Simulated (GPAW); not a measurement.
## Quasiparticle gap of TiO2 (Anatase) in GPAW

Aim: the G0W0 gap of TiO2 (Anatase) on LDA, step by step.

Method: LDA and many-body steps on it, plane waves, in GPAW 26.7.0.

**Experimental background.**

- Gap 3.28 eV: optical band gap from diffuse reflectance, bare TiO2; UV-Vis diffuse reflectance spectroscopy; powder (undecorated commercial pigmentary anatase powder (Kronos 1077), primary particles about 130 nm) (“Nano-MnO2 Decoration of TiO2 Microparticles to Promote Gaseous Ethanol Visible Photoremoval”, 2018, pmc:6164255).

- Gap 3.87 eV: direct optical gap from Tauc plot; UV-vis absorption, Tauc plot; film (thin TiO2 layer grown by atomic layer deposition) (“Development of 2-in-1 Sensors for the Safety Assessment of Lithium-Ion Batteries via Early Detection of Vapors Produced by Electrolyte Solvents”, 2023, pmc:10251352).

- Gap 3.17 eV: gap from valence band edge and flat band potential; valence-band XPS and Mott-Schottky plots; film (“Enhancement of Titania Photoanode Performance by Sandwiching Copper between Two Titania Layers”, 2020, pmc:7579609).

- Gap 3.3 eV: indirect optical gap from Tauc plot; spectroscopic ellipsometry, Tauc plot; film (electron-beam evaporated polycrystalline film on Si, about 100 nm, slightly oxygen deficient (about 2 at%)) (“Defective TiO2 with high photoconductive gain for efficient and stable planar heterojunction perovskite solar cells”, 2016, pmc:4992141).

- Gap 3.98 eV: direct quasiparticle gap around Gamma; experiment quoted from earlier work; bulk crystal (anatase, value from earlier experiment) (quoted in “Giant exciton Mott density in anatase TiO2”, 2020, arxiv:2007.10051).

This is a selection; 13 further reports are not listed.

Report form: the programs' logs are mostly left out.

### Step 1. Set-up

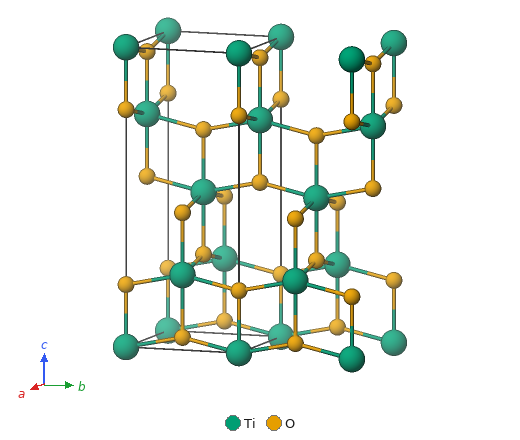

The starting structure, seen slightly off an axis (titanium teal, oxygen orange). 1×2×1 cells are drawn. This picture shows the conventional cell, with its axes. Some periodic images of atoms are drawn too.

The cell and positions come from the Crystallography Open Database and are kept as given unless a step says otherwise.

### Step 2. Ground state

This step: GPAW 26.7.0; DFT, LDA, plane waves, PAW.

The ground-state density comes first.

Contents of run.py:

```python
import json
import numpy as np
from gpaw.mpi import world
from ase import Atoms
from gpaw import GPAW, PW, FermiDirac

atoms = Atoms(['Ti', 'Ti', 'O', 'O', 'O', 'O'],
    cell=[[-1.8921000000, 1.8921000000, 4.7573000000],
      [1.8921000000, -1.8921000000, 4.7573000000],
      [1.8921000000, 1.8921000000, -4.7573000000]],
    scaled_positions=[[0.0000000000, 0.0000000000, 0.0000000000],
      [0.7500000000, 0.2500000000, 0.5000000000],
      [0.2081000000, 0.2081000000, 0.0000000000],
      [0.9581000000, 0.4581000000, 0.5000000000],
      [0.5419000000, 0.0419000000, 0.5000000000],
      [0.7919000000, 0.7919000000, 0.0000000000]],
    pbc=(True, True, True))
calc = GPAW(mode=PW(600),
    xc='LDA',
    kpts={'size': (8, 8, 8), 'gamma': True},
    occupations=FermiDirac(0.001),
    nbands=-9,
    convergence={'density': 1e-6, 'bands': -3},
    maxiter=100,
    txt='gs.txt')
atoms.calc = calc
res = {'energy': atoms.get_potential_energy()}
kpts = calc.get_ibz_k_points()
res['kpts'] = kpts
res['eigenvalues'] = [calc.get_eigenvalues(kpt=k) for k in range(len(kpts))]
res['n_electrons'] = calc.get_number_of_electrons()
calc.write('gs.gpw')

if world.rank == 0:
    with open('result.json', 'w') as f:
        json.dump(res, f, default=lambda x: x.tolist())
```

Started as:

```sh
$ mpirun -n 8 gpaw python run.py
```

It took 21 s on 8 MPI ranks of Arm Neoverse V1, shared host; peak memory 1.8 GiB; 2.8 min of CPU time.

This step gave:

```yaml
total_energy: -57.2272 eV
gap: 2.066 eV
k_of_the_valence_top: 0.375, -0.375, 0
k_of_the_conduction_bottom: 0, 0, 0
least_direct_gap: 2.376 eV
```

The gap is indirect, with the least direct gap 0.31 eV higher.

### Step 3. Bands along the symmetry lines

Levels along a band path, at the cheap level, show where the edges lie and whether the meshes to come will hold them.

Contents of run.py:

```python
import json
import numpy as np
from gpaw.mpi import world
from gpaw import GPAW

path = [[0.000000, 0.000000, 0.000000],
    [0.000000, 0.000000, 0.062500],
    [0.000000, 0.000000, 0.125000],
    [0.000000, 0.000000, 0.187500],
    [0.000000, 0.000000, 0.250000],
    [0.000000, 0.000000, 0.312500],
    [0.000000, 0.000000, 0.375000],
    [0.000000, 0.000000, 0.437500],
    [0.000000, 0.000000, 0.500000],
    [0.031250, 0.031250, 0.468750],
    [0.062500, 0.062500, 0.437500],
    [0.093750, 0.093750, 0.406250],
    [0.125000, 0.125000, 0.375000],
    [0.156250, 0.156250, 0.343750],
    [0.187500, 0.187500, 0.312500],
    [0.218750, 0.218750, 0.281250],
    [0.250000, 0.250000, 0.250000],
    [0.218750, 0.281250, 0.218750],
    [0.187500, 0.312500, 0.187500],
    [0.156250, 0.343750, 0.156250],
    [0.125000, 0.375000, 0.125000],
    [0.093750, 0.406250, 0.093750],
    [0.062500, 0.437500, 0.062500],
    [0.031250, 0.468750, 0.031250],
    [0.000000, 0.500000, 0.000000],
    [0.000000, 0.437500, 0.000000],
    [0.000000, 0.375000, 0.000000],
    [0.000000, 0.312500, 0.000000],
    [0.000000, 0.250000, 0.000000],
    [0.000000, 0.187500, 0.000000],
    [0.000000, 0.125000, 0.000000],
    [0.000000, 0.062500, 0.000000],
    [0.000000, 0.000000, 0.000000],
    [0.062500, 0.062500, -0.062500],
    [0.125000, 0.125000, -0.125000],
    [0.187500, 0.187500, -0.187500],
    [0.250000, 0.250000, -0.250000],
    [0.312500, 0.312500, -0.312500],
    [0.375000, 0.375000, -0.375000],
    [0.437500, 0.437500, -0.437500],
    [0.500000, 0.500000, -0.500000],
    [0.473693, 0.526307, -0.473693],
    [0.447387, 0.552613, -0.447387],
    [0.421080, 0.578920, -0.421080],
    [0.394773, 0.605227, -0.394773],
    [0.368467, 0.631533, -0.368467],
    [0.342160, 0.657840, -0.342160],
    [0.315853, 0.684147, -0.315853],
    [0.289546, 0.710454, -0.289546],
    [-0.289546, 0.289546, 0.289546],
    [-0.253353, 0.253353, 0.253353],
    [-0.217160, 0.217160, 0.217160],
    [-0.180967, 0.180967, 0.180967],
    [-0.144773, 0.144773, 0.144773],
    [-0.108580, 0.108580, 0.108580],
    [-0.072387, 0.072387, 0.072387],
    [-0.036193, 0.036193, 0.036193],
    [0.000000, 0.000000, 0.000000],
    [0.000000, 0.000000, 0.500000],
    [-0.009887, 0.009887, 0.500000],
    [-0.019773, 0.019773, 0.500000],
    [-0.029660, 0.029660, 0.500000],
    [-0.039546, 0.039546, 0.500000],
    [-0.049433, 0.049433, 0.500000],
    [-0.059320, 0.059320, 0.500000],
    [-0.069206, 0.069206, 0.500000],
    [-0.079093, 0.079093, 0.500000],
    [0.500000, 0.500000, -0.079093],
    [0.500000, 0.500000, -0.131706],
    [0.500000, 0.500000, -0.184320],
    [0.500000, 0.500000, -0.236933],
    [0.500000, 0.500000, -0.289546],
    [0.500000, 0.500000, -0.342160],
    [0.500000, 0.500000, -0.394773],
    [0.500000, 0.500000, -0.447387],
    [0.500000, 0.500000, -0.500000]]
calc = GPAW('gs.gpw').fixed_density(kpts=path,
    symmetry='off',
    nbands=34,
    convergence={'bands': 30},
    txt='bands.txt')
res = {}
kpts = calc.get_ibz_k_points()
res['kpts'] = kpts
res['eigenvalues'] = [calc.get_eigenvalues(kpt=k) for k in range(len(kpts))]
res['n_electrons'] = calc.get_number_of_electrons()

if world.rank == 0:
    with open('result.json', 'w') as f:
        json.dump(res, f, default=lambda x: x.tolist())
```

Started as:

```sh
$ mpirun -n 8 gpaw python run.py
```

Run time: 17 s. Hardware: 8 MPI ranks; peak memory 2 GiB.

This step gave:

- gap: 2.020 eV
- k of the valence top: 0, 0, 0.4375
- k of the conduction bottom: 0, 0, 0
- least direct gap: 2.376 eV

The gap is 2.020 eV, −0.047 eV from the run before at this level.

The electronic bands at the labelled points (eV, zero at the top of the highest filled band):

```tsv
point	band 21	band 22	band 23	band 24	band 25	band 26	band 27	band 28
Γ	-0.78	-0.78	-0.49	-0.49	2.02	2.79	3.94	3.94
X	-2.11	-2.11	-0.05	-0.05	3.30	3.30	3.80	3.80
P	-1.63	-1.63	-0.26	-0.26	3.54	3.54	3.57	3.57
N	-2.01	-0.99	-0.85	-0.65	3.18	3.50	3.53	3.63
Γ	-0.78	-0.78	-0.49	-0.49	2.02	2.79	3.94	3.94
M	-1.28	-1.28	-0.14	-0.14	2.39	2.39	3.73	3.73
S	-1.22	-0.95	-0.94	-0.83	3.15	3.43	3.54	3.60
jump to S0	-1.22	-0.95	-0.94	-0.83	3.15	3.43	3.54	3.60
Γ	-0.78	-0.78	-0.49	-0.49	2.02	2.79	3.94	3.94
jump to X	-2.11	-2.11	-0.05	-0.05	3.30	3.30	3.80	3.80
R	-1.95	-1.95	-0.09	-0.09	3.27	3.27	3.74	3.74
jump to G	-1.95	-1.95	-0.09	-0.09	3.27	3.27	3.74	3.74
M	-1.28	-1.28	-0.14	-0.14	2.39	2.39	3.73	3.73
```

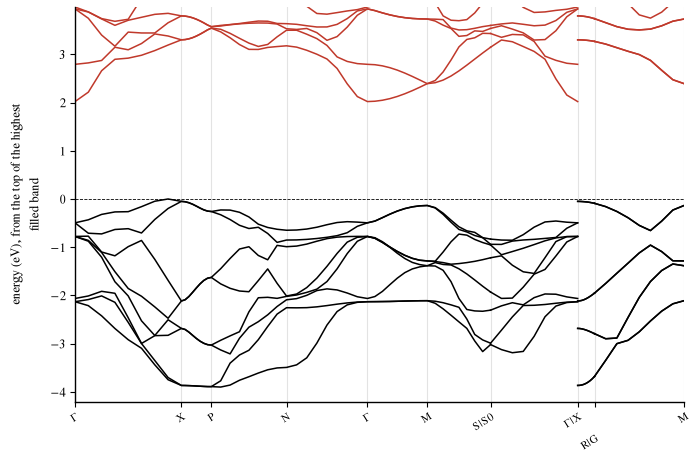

Electronic bands along the path; lines of filled and empty bands in two colours.

### Step 4. Empty states on the mesh, 6×6×6 mesh, 91 bands

The sums over transitions need many empty states on a uniform mesh; this step solves for them.

Contents of run.py:

```python
import json
import numpy as np
from gpaw.mpi import world
from gpaw import GPAW

calc = GPAW('gs.gpw').fixed_density(kpts={'size': (6, 6, 6), 'gamma': True},
    nbands=106,
    convergence={'bands': 91},
    txt='nscf.txt')
calc.write('full.gpw', mode='all')
res = {}
kpts = calc.get_ibz_k_points()
res['kpts'] = kpts
res['eigenvalues'] = [calc.get_eigenvalues(kpt=k) for k in range(len(kpts))]
res['n_electrons'] = calc.get_number_of_electrons()

if world.rank == 0:
    with open('result.json', 'w') as f:
        json.dump(res, f, default=lambda x: x.tolist())
```

Started as:

```sh
$ mpirun -n 8 gpaw python run.py
```

Elapsed: 29 s, on 8 MPI ranks; peak memory 2 GiB; 3.8 min of CPU time.

Numbers from this step:

```yaml
gap: 2.069 eV
k_of_the_valence_top: 0.5, 0.5, 0
k_of_the_conduction_bottom: 0, 0, 0
least_direct_gap: 2.388 eV
k_points_computed: 30
lowest_point_of_the_top_converged_band_above_the_valence_top: 48.74 eV
```

On this mesh the gap is 2.069 eV.

### Step 5. Screening and self-energy, 6×6×6 mesh, 81 bands, screening to 65 eV

Now the one-shot GW correction: screening in the RPA, then the self-energy of the levels asked for.

This step: G0W0 on LDA, plane waves, PAW.

Contents of run.py:

```python
import json
import numpy as np
from gpaw.mpi import world
from gpaw.response.g0w0 import G0W0

gw = G0W0('full.gpw',
    filename='gw',
    kpts=[0, 14, 26],
    bands=(22, 26),
    ecut=65,
    nbands=81,
    integrate_gamma='WS',
    ppa=True)
gw.calculate()
res = {mode: {k: v for k, v in r.items() if k != 'sigma_eskwn'}
       for mode, r in gw.all_results.items()}

if world.rank == 0:
    with open('result.json', 'w') as f:
        json.dump(res, f, default=lambda x: x.tolist())
```

Started as:

```sh
$ mpirun -n 8 gpaw python run.py
```

Elapsed: 4.5 min, on 8 MPI ranks; peak memory 5.3 GiB; 36 min of CPU time.

This step gave:

| Property | Result |
| --- | --- |
| G0W0 gap on the points computed | 4.011 eV |
| least direct G0W0 gap on the computed points | 4.331 eV |
| Z at the valence top | 0.7580 |
| Z at the conduction bottom | 0.7769 |
| starting gap on the mesh | 2.069 eV |
| k of the valence top | 0.5, 0.5, 0 |
| k of the conduction bottom | 0, 0, 0 |

The gap on the mesh goes from 2.07 eV to 4.01 eV, a correction of +1.94 eV.

Limits: finite bands, cutoff and mesh. v1 is the top filled band, c1 the lowest empty one. The levels before and after the correction (eV, zero at the valence-band top of each column):

```tsv
	conduction bottom	valence top
Kohn-Sham	2.07	0.00
G0W0	4.01	0.00
```

```tsv
	level	energy (eV)
Kohn-Sham	Γ v2-v1	-0.445
Kohn-Sham	Γ c1	2.069
Kohn-Sham	Γ c2	2.841
Kohn-Sham	(0.5 0.5 0) v2-v1	0.000
Kohn-Sham	(0.5 0.5 0) c1-c2	3.349
G0W0	Γ v2-v1	-0.516
G0W0	Γ c1	4.011
G0W0	Γ c2	4.967
G0W0	(0.5 0.5 0) v2-v1	0.000
G0W0	(0.5 0.5 0) c1-c2	5.520
```

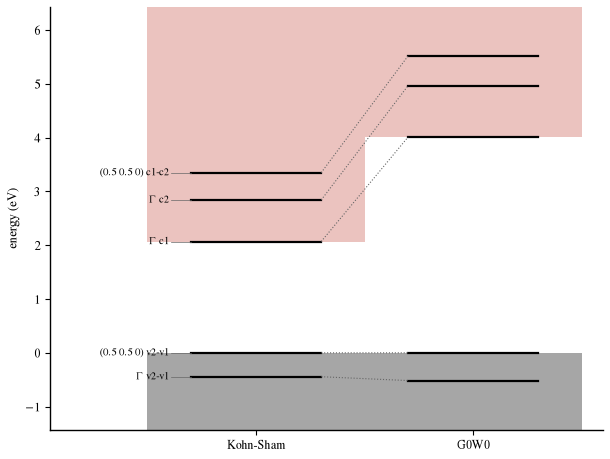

Levels before and after the correction. Shaded: valence and conduction bands.

### Step 6. Where the time went

Times are wall times on 8 MPI ranks of Arm Neoverse V1, shared host, good to a factor of about two.

```tsv
step	time	share	memory (GiB)
ground state	21 s	6 %	1.8
bands along the symmetry lines	17 s	5 %	2.0
empty states on the mesh	29 s	9 %	2.0
screening and self-energy	4.5 min	80 %	5.3
```

### Step 7. Summary of results

- LDA gap: 2.02 eV, indirect
- G0W0 gap on the mesh: 4.01 eV
- G0W0 gap over the zone (rigid shift): 3.96 eV
- GW settings: 6×6×6 mesh, 81 bands, screening to 65 eV, Godby-Needs plasmon pole
- known limits: not at the basis limit

G0W0 moves the gap on the mesh from 2.07 eV to 4.01 eV (+1.94 eV), with Z of 0.76 and 0.78 at the edges. The mesh misses the band edges by 0.05 eV in all; a rigid shift gives 3.96 eV for the zone. Only 3 of the mesh's irreducible points were corrected, so a valley elsewhere could overtake. The dearest step here is «screening and self-energy». Against experiment, by G0W0@LDA: the gap of 3.96 eV lies +0.68 eV from the measured 3.28 eV (optical, 2018); the direct gap of 4.33 eV lies +0.46 eV from the measured 3.87 eV (direct, 2023); the gap of 3.96 eV lies +0.79 eV from the measured 3.17 eV (kind not stated, 2020); the gap of 3.96 eV lies +0.66 eV from the measured 3.3 eV (indirect, 2016); the direct gap of 4.33 eV lies +0.35 eV from the measured 3.98 eV (electronic, quoted 2020). An exciton line or allowed optical edge lies below the quasiparticle gap by the binding energy; a forbidden edge can push the onset above it. The calculation has static nuclei and no excitons; a measured gap holds zero-point and thermal motion, which mostly lowers it. Bands and cutoff are finite, so the gap is not at the basis limit. The miss can reach some tenths of an eV and take either sign; the mesh is an error of its own. These stock PAW sets were not made for GW. In the G0W0 run levels were corrected at 3 k points alone, so a gap called «on the mesh» is the least over those, and an edge elsewhere would be missed.

[Paths, hosts, dates, memory and timing lines, banners, echoed tables and standing remarks are left out of the program output.]

[Logs are printed without paths, hosts, clocks, repeated set-up lines and the standing remarks that a program may print on its own settings, such as how far it seeks lower states.]

[Runs of the session that timed out or met a known fault of the program may be left out.]

[Hosts, paths, dates, database ids (printed as entryN), source tags and the programs' standing remarks are cut or masked in the printed files.]
